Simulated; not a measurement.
Pd3PtS8 (12 atoms in the cell), run with an electronic-structure code.

```
crystal:
  lattice:
    - [7.1225315719, 0.0, 0.0]
    - [-3.5612657859, 6.1682932805, 0.0]
    - [0.0, 0.0, 6.4134827134]
  atoms:
    - { symbol: Pd, position: [0.5, 0.5, 0.0] }
    - { symbol: Pd, position: [0.5, 0.0, 0.0] }
    - { symbol: Pd, position: [0.0, 0.5, 0.0] }
    - { symbol: Pt, position: [0.0, 0.0, 0.0] }
    - { symbol: S, position: [0.8336877282, 0.6673754564, 0.8072143436] }
    - { symbol: S, position: [0.8336877282, 0.1663122718, 0.8072143436] }
    - { symbol: S, position: [0.3333333333, 0.6666666667, 0.8071705568] }
    - { symbol: S, position: [0.3326245436, 0.1663122718, 0.8072143436] }
    - { symbol: S, position: [0.6673754564, 0.8336877282, 0.1927856564] }
    - { symbol: S, position: [0.6666666667, 0.3333333333, 0.1928294432] }
    - { symbol: S, position: [0.1663122718, 0.8336877282, 0.1927856564] }
    - { symbol: S, position: [0.1663122718, 0.3326245436, 0.1927856564] }
basis:
  ecutwfc: 420
kpoints:
  mp_grid: { grid: [1, 1, 1] }
hamiltonian:
  xc: pbe
scf:
  occupations: { method: gaussian, width: 0.02 }
  max_iter: 80
output:
  forces: true
  eigenvalues: true
  stress: true
```

Command:
```bash
dft run input.yaml --threads 1 --pin off --max-ram 2560MiB --backend cpu --events-out ev --progress --plain --runs-dir out
```

Question: Will this run converge, and how?

Answer: The run converged; it took 9 iterations. The residual falls at every step. From the first spectrum the program read the system as an insulator and chose the Resta preconditioner. The input holds a fault (one k-point for a small cell). The SCF closed all the same, which doesn't make the results meaningful for the real system.

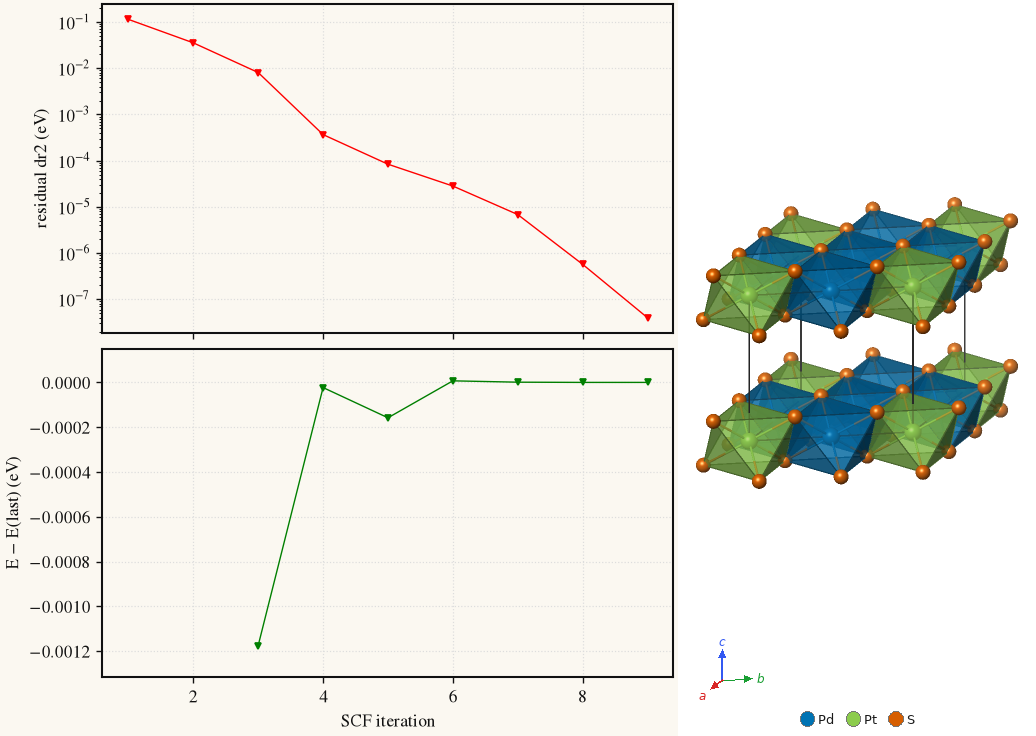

Beside the plot: the structure in its conventional cell.

SCF iterations of a calculation: density residual dr2, Harris–Foulkes energy less its last value. The starting density is a sum of atomic densities corrected by a trained network. The first two energies lie far off the scale and aren't drawn.

The run behind this (12 atoms in its input) took 2.2 s of wall time on one thread of Intel Xeon Platinum 8488C (Sapphire Rapids), with a peak memory of 0.45 GiB. The host was shared, so the time is rough. The program was a development build.
